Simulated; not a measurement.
System: CrSe2, space group P-3m1.

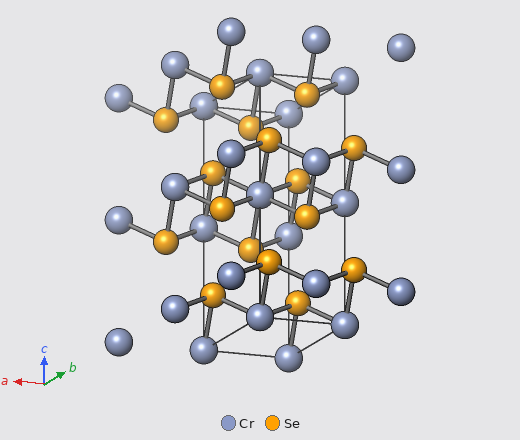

The structure (chromium light blue, selenium orange). Bonds to atoms that aren't drawn are left out. 2×2×1 cells are drawn. Some periodic images of atoms are drawn too.

The structure is trigonal, space group P-3m1 (No. 164). Conventional cell: a = 3.528 Å, b = 3.528 Å, c = 5.773 Å, α = 90.00°, β = 90.00°, γ = 120.00°. Cr has 6 Se at 2.49 Å nearest. Nearest to Se lie 3 Cr at 2.49 Å. Farther neighbours and most contacts between anions are not listed.

```yaml
crystal:
  lattice:
    - [3.52807, 0.00000, 0.00000]
    - [-1.76403, 3.05539, 0.00000]
    - [0.00000, 0.00000, 11.54605]
  atoms:
    - { symbol: Cr, position: [0.00000, 0.00000, 0.00000] }
    - { symbol: Cr, position: [0.00000, 0.00000, 0.50000] }
    - { symbol: Se, position: [0.66667, 0.33333, 0.37643] }
    - { symbol: Se, position: [0.66667, 0.33333, 0.87643] }
    - { symbol: Se, position: [0.33333, 0.66667, 0.12357] }
    - { symbol: Se, position: [0.33333, 0.66667, 0.62357] }
```

Level of theory: PBEsol with U = 3.5 eV on Cr d; plane-wave spin-polarised DFT, collinear, default PAW files, self-consistent single point. Settings: cutoff 420 eV, 8×8×2 k-mesh, Fermi-Dirac occupations, smearing width 0.02 eV, search for lower states off, initial order antiferro q=(0,0,1/2) +-, supercell matrix ([1, 0, 0], [0, 1, 0], [0, 0, 2]), start orbitals matrices of the lowest run so far, starting moments 3 -3 0 0 0 0 μB. Functional: PBEsol with U = 3.5 eV on Cr d. The cell is a computed entry of a database, at its computed volume; whether it is the phase that this substance takes at low temperature was not checked, so the results belong to this structure alone. The program's own search for lower states was off in the run that this rests on. This state has no gap, for one spin at least.

Question: What does the calculation give for the site moment?

Opposed moments of equal size cancel, so the cell has no net moment. Symmetry leaves 2 kinds of site among the 6 atoms, and equivalent atoms carry values of equal size. Of the site moment by atom, the largest in size is 3.00 μB, on Cr1.

Site moment by atom:

| atom | site moment (μB) |
| --- | --- |
| Cr1 | 3.00 |
| Cr2 | -3.00 |
| Se3 | 0.25 |
| Se4 | -0.25 |
| Se5 | -0.25 |
| Se6 | 0.25 |

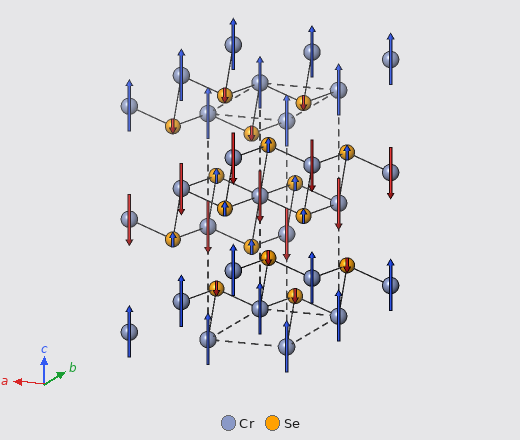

Site moment as arrows, the longest 3.00 μB. Up and down stand for the sign. Arrows give size and sign along the axis of quantisation, drawn up and down the page. Each arrow also spans its atom, so small moments look longer than they are. The two directions have two colours.

Cost of the run (SCF, PBEsol+U, spin-polarised, CrSe2, 6 atoms, k-mesh 8×8×2, cutoff 420 eV): 3.5 s of wall time on 4 threads of Arm Neoverse V2, shared host.

[Logs and program files are shortened in this print: banners, set-up blocks, solver, clock and traceback lines can be left out without a mark of their own.]

[Logs are printed without paths, hosts, clocks, repeated set-up lines and the standing remarks that a program may print on its own settings, such as how far it seeks lower states.]

[Hosts, paths, dates, database ids (printed as entryN), source tags and the programs' standing remarks are cut or masked in the printed files.]

[Where a cell is said to come from a database of computed structures, the database is the Materials Project.]
